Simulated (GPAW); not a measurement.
# Band structure of Bi₂Te₃

Tellurobismuthite (Bi₂Te₃), trigonal, space group R3̄m (No. 166), with a = 4.386 Å and c = 30.497 Å. These bands were taken from an LDA calculation by GPAW (a plane-wave cutoff of 450 eV). Dots are the computed points. Zero is the top of the valence band.

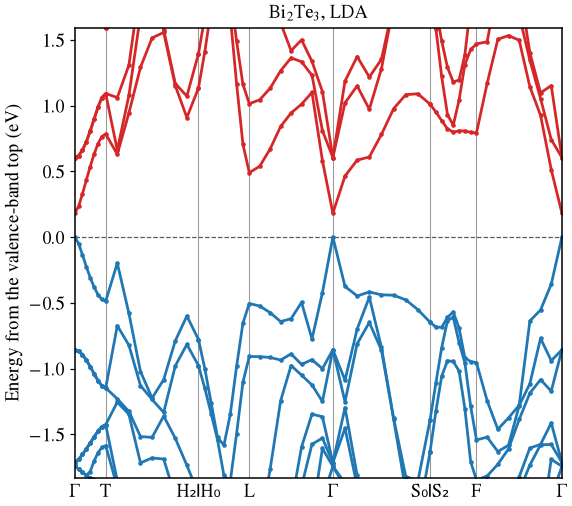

**Where on the path is the highest filled state?** At Γ.

**Where does the lowest empty state lie?** At Γ.

**Is the gap on this path direct, and how large is it?** Direct, 0.18 eV.

Spin–orbit coupling is left out; with Bi and Te in the crystal it would split and shift some of these bands, gaps included.

Wall times in the study that this comes from, which may hold more runs than are used here (GPAW, LDA, Bi2Te3, 5 atoms, cutoff 450 eV), all on 4 MPI ranks of Arm Neoverse V1, shared host:

| run | k-mesh | wall time |
| --- | --- | --- |
| SCF | 6×6×6 | 1.8 min |
| bands | – | 1.9 min |

Each time is that of one step. Some steps read the files of earlier runs, which need not all be listed here.
